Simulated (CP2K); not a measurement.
**revPBE-D3(BJ)/TZV2P-MOLOPT-PBE-GTH (core potential) run of CHCl3 (chloroform)**

What is the energy change on altering one bond length of CHCl3 (chloroform) at revPBE-D3(BJ)/TZV2P-MOLOPT-PBE-GTH (core potential)? 

The results are computed with CP2K 2026.2.

**What was measured.**

NIST CCCBDB quotes, for the gas: dipole moment 1.01 D.

The runs below are set against these values where they give the same quantity.

### 1 The molecule

CHCl3: 5 atoms, total charge 0, spin state singlet. As SMILES, `ClC(Cl)Cl`. The shape is that of a PBE0-D4/def2-TZVP optimisation.

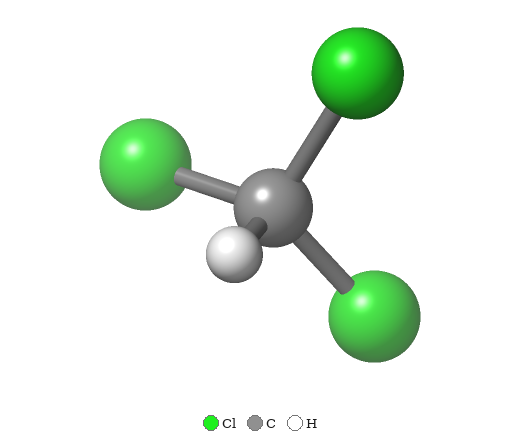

Viewed from a chosen angle; chlorine green, carbon grey, hydrogen white.

### 2 The energy at revPBE-D3(BJ)/TZV2P-MOLOPT-PBE-GTH (core potential)

mol.inp reads:

```
&global
   project mol
   run_type ENERGY
   print_level MEDIUM
&end global

&force_eval
   method QUICKSTEP
   &dft
      basis_set_file_name BASIS_MOLOPT_UZH
      potential_file_name POTENTIAL_UZH
      charge 0
      multiplicity 1
      &qs
         method GPW
         eps_default 1.0E-10
      &end qs
      &mgrid
         cutoff 400
         rel_cutoff 50
         ngrids 4
      &end mgrid
      &poisson
         periodic NONE
         poisson_solver MULTIPOLE
      &end poisson
      &scf
         scf_guess ATOMIC
         eps_scf 1.0E-06
         max_scf 40
         &ot ON
            minimizer DIIS
            preconditioner FULL_ALL
         &end ot
         &outer_scf
            eps_scf 1.0E-06
            max_scf 8
         &end outer_scf
      &end scf
      &xc
         &xc_functional
            &pbe
               parametrization REVPBE
            &end pbe
         &end xc_functional
         &vdw_potential
            potential_type PAIR_POTENTIAL
            &pair_potential
               type DFTD3(BJ)
               parameter_file_name dftd3.dat
               reference_functional revPBE
               r_cutoff 15
            &end pair_potential
         &end vdw_potential
      &end xc
      &print
         &moments
            periodic F
            reference COM
            max_moment 1
         &end moments
         &mo_cubes
            nlumo 5
            nhomo -1
            write_cube F
         &end mo_cubes
         &hirshfeld OFF
         &end hirshfeld
      &end print
   &end dft
   &subsys
      &cell
         abc [angstrom] 9.4 9.2 9.8
         periodic NONE
      &end cell
      &coord
         UNIT bohr
         Cl    -1.2689133     0.7430403     2.9200426
         C      0.0946753     0.1642361    -0.0556902
         Cl     2.3316575    -2.2893276     0.1065995
         Cl    -2.2345822    -0.4852817    -2.3367030
         H      1.0771439     1.8673329    -0.6342866
      &end coord
      &topology
         &center_coordinates
         &end center_coordinates
      &end topology
      &kind Cl
         basis_set TZV2P-MOLOPT-PBE-GTH-q7
         potential GTH-PBE-q7
      &end kind
      &kind C
         basis_set TZV2P-MOLOPT-PBE-GTH-q4
         potential GTH-PBE-q4
      &end kind
      &kind H
         basis_set TZV2P-MOLOPT-PBE-GTH-q1
         potential GTH-PBE-q1
      &end kind
   &end subsys
&end force_eval
```

Run with:

```
OMP_NUM_THREADS=1 cp2k.psmp mol.inp > mol.out
```

What it wrote:

```text
CP2K| version string:                                       CP2K version 2026.2
[...]
 GLOBAL| Method name                                                        CP2K
[...]
 GLOBAL| Run type                                                         ENERGY
[...]
 DFT| Spin restricted Kohn-Sham (RKS) calculation                            RKS
 DFT| Multiplicity                                                             1
[...]
 DFT| Charge                                                                   0
[...]
 FUNCTIONAL| PBE:
[...]
 QS| Method:                                                                 GPW
[...]
 QS| Density cutoff [a.u.]:                                                200.0
[...]
 QS| Relative density cutoff [a.u.]:                                        25.0
[...]
                             - Atoms:                                          5
[...]
                             - Spherical basis functions:                    130
[...]
 Number of electrons:                                                         26
[...]
     1 OT DIIS     0.15E+00    0.8     0.10874206       -49.8348867364 -4.98E+01
[...]
    21 OT DIIS     0.15E+00    0.8     0.00000055       -51.2883685399 -5.27E-11
  *** SCF run converged in    21 steps ***
[...]
  Overlap energy of the core charge distribution:               0.00000038247927
  Self energy of the core charge distribution:               -115.84304911836108
  Core Hamiltonian energy:                                     27.81488998368691
  Hartree energy:                                              47.62096271468996
  Exchange-correlation energy:                                -10.86745674865458
  Dispersion energy:                                           -0.01371575376930
  Total energy:                                               -51.28836853992882
[...]
                     Mulliken Population Analysis
 #  Atom  Element  Kind  Atomic population                           Net charge
       1     Cl       1          7.198560                             -0.198560
       2     C        2          3.544609                              0.455391
       3     Cl       1          7.199485                             -0.199485
       4     Cl       1          7.199503                             -0.199503
       5     H        3          0.857843                              0.142157
 # Total charge                             26.000000                  0.000000
[...]
  Dipole moment [Debye]
    X=  0.5049095E+00 Y=  0.8765241E+00 Z= -0.2865435E+00  Total=      1.0513493
[...]
 WARNING : did not converge in ot_eigensolver
 number of iterations          299  exceeded maximum
 current gradient / target gradient   1.6686598014421203E-004  /    1.0000000000000001E-005
[...]
 HOMO - LUMO gap [eV] :    5.516294
 ENERGY| Total FORCE_EVAL ( QS ) energy [hartree]            -51.288368539928818
[...]
```

Run time: 20 s. Hardware: 1 thread of Arm Neoverse V2, shared host; peak memory 0.74 GiB.

### 3 The distorted shape

molecule.xyz reads:

```xyz
5

Cl     0.314615     0.668174     2.510890
C      1.036195     0.361884     0.936200
Cl     2.219955    -0.936486     1.022080
Cl    -1.182490    -0.256800    -1.236530
H      1.556095     1.263124     0.630020
```

run.inp reads:

```
&global
   project run
   run_type ENERGY
   print_level MEDIUM
&end

&force_eval
   method Quickstep
   &dft
      basis_set_file_name BASIS_MOLOPT_UZH
      potential_file_name POTENTIAL_UZH
      charge 0
      multiplicity 1
      &qs
         method GPW
         eps_default 1.0E-10
      &end
      &mgrid
         cutoff 400
         rel_cutoff 50
         ngrids 4
      &end
      &poisson
         periodic NONE
         poisson_solver MULTIPOLE
      &end
      &scf
         scf_guess ATOMIC
         eps_scf 1.0E-06
         max_scf 50
         &ot ON
            minimizer DIIS
            preconditioner FULL_ALL
         &end
         &outer_scf
            eps_scf 1.0E-06
            max_scf 10
         &end
      &end
      &xc
         &xc_functional
            &pbe
               parametrization REVPBE
            &end
         &end
         &vdw_potential
            potential_type PAIR_POTENTIAL
            &pair_potential
               type DFTD3(BJ)
               parameter_file_name dftd3.dat
               reference_functional revPBE
               r_cutoff 15
            &end
         &end
      &end
      &print
         &moments
            periodic F
            reference COM
            max_moment 1
         &end
         &mo_cubes
            nlumo 5
            nhomo -1
            write_cube F
         &end
         &hirshfeld OFF
         &end
      &end
   &end
   &subsys
      &cell
         abc [angstrom] 10.4 9.2 10.7
         periodic NONE
      &end
      &topology
         coord_file_name molecule.xyz
         coord_file_format XYZ
         &center_coordinates
         &end
      &end
      &kind Cl
         basis_set TZV2P-MOLOPT-PBE-GTH-q7
         potential GTH-PBE-q7
      &end
      &kind C
         basis_set TZV2P-MOLOPT-PBE-GTH-q4
         potential GTH-PBE-q4
      &end
      &kind H
         basis_set TZV2P-MOLOPT-PBE-GTH-q1
         potential GTH-PBE-q1
      &end
   &end
&end
```

Run with:

```
OMP_NUM_THREADS=1 cp2k.psmp -i run.inp -o run.out
```

What it wrote, shortened:

```text
CP2K| version string:                                       CP2K version 2026.2
[...]
 GLOBAL| Method name                                                        CP2K
[...]
 GLOBAL| Run type                                                         ENERGY
[...]
 DFT| Spin restricted Kohn-Sham (RKS) calculation                            RKS
 DFT| Multiplicity                                                             1
[...]
 DFT| Charge                                                                   0
[...]
 FUNCTIONAL| PBE:
[...]
 QS| Method:                                                                 GPW
[...]
 QS| Density cutoff [a.u.]:                                                200.0
[...]
 QS| Relative density cutoff [a.u.]:                                        25.0
[...]
                             - Atoms:                                          5
[...]
                             - Spherical basis functions:                    130
[...]
 Number of electrons:                                                         26
[...]
     1 OT DIIS     0.15E+00    1.0     0.09731200       -50.1175934978 -5.01E+01
[...]
    41 OT DIIS     0.15E+00    1.0     0.00000057       -51.1860350457 -1.25E-10
  *** SCF run converged in    41 steps ***
[...]
  Overlap energy of the core charge distribution:               0.00000037903397
  Self energy of the core charge distribution:               -115.84304911836108
  Core Hamiltonian energy:                                     27.41290665271853
  Hartree energy:                                              47.94228517296418
  Exchange-correlation energy:                                -10.68757303723062
  Dispersion energy:                                           -0.01060509486747
  Total energy:                                               -51.18603504574248
[...]
                     Mulliken Population Analysis
 #  Atom  Element  Kind  Atomic population                           Net charge
       1     Cl       1          7.075091                             -0.075091
       2     C        2          3.685679                              0.314321
       3     Cl       1          7.078030                             -0.078030
[...]
  Dipole moment [Debye]
    X=  0.3788517E+01 Y=  0.1205881E+01 Z=  0.3570529E+01  Total=      5.3437517
[...]
 HOMO - LUMO gap [eV] :    0.280427
 ENERGY| Total FORCE_EVAL ( QS ) energy [hartree]            -51.186035045742479
[...]
```

It took 44 s on 1 thread of Arm Neoverse V2, shared host; peak memory 0.83 GiB.

### 4 What came out

Level: revPBE-D3(BJ)/TZV2P-MOLOPT-PBE-GTH (core potential).

| quantity | value |
| --- | --- |
| first shape: total energy | -51.28837 Eh |
| first shape: dipole moment | 1.05 D |
| first shape: HOMO energy | -7.33 eV |
| first shape: LUMO energy | -1.81 eV |
| first shape: HOMO–LUMO gap | 5.52 eV |
| first shape: dispersion energy | -36.01 kJ/mol |
| distorted shape: total energy | -51.18604 Eh |
| distorted shape: dipole moment | 5.34 D |
| distorted shape: HOMO energy | -6.31 eV |
| distorted shape: LUMO energy | -6.03 eV |
| distorted shape: HOMO–LUMO gap | 0.28 eV |
| distorted shape: dispersion energy | -27.84 kJ/mol |
| energy change with the C2–Cl4 bond stretched from 1.759 to 3.166 Å | 2.785 eV |

What this shows: One bond (distorted shape) is far stretched, which a spin-restricted single reference describes badly; a broken-symmetry solution may lie lower. With the C2–Cl4 bond stretched from 1.759 to 3.166 Å the energy rises by 2.78 eV (269 kJ/mol). The first shape isn't relaxed at this level, so the change isn't measured from a minimum. A restricted reference can't describe the breaking bond well at this length. The measured dipole moment is 1.01 D (NIST CCCBDB); the computed value is 0.04 D (4 %) too high.
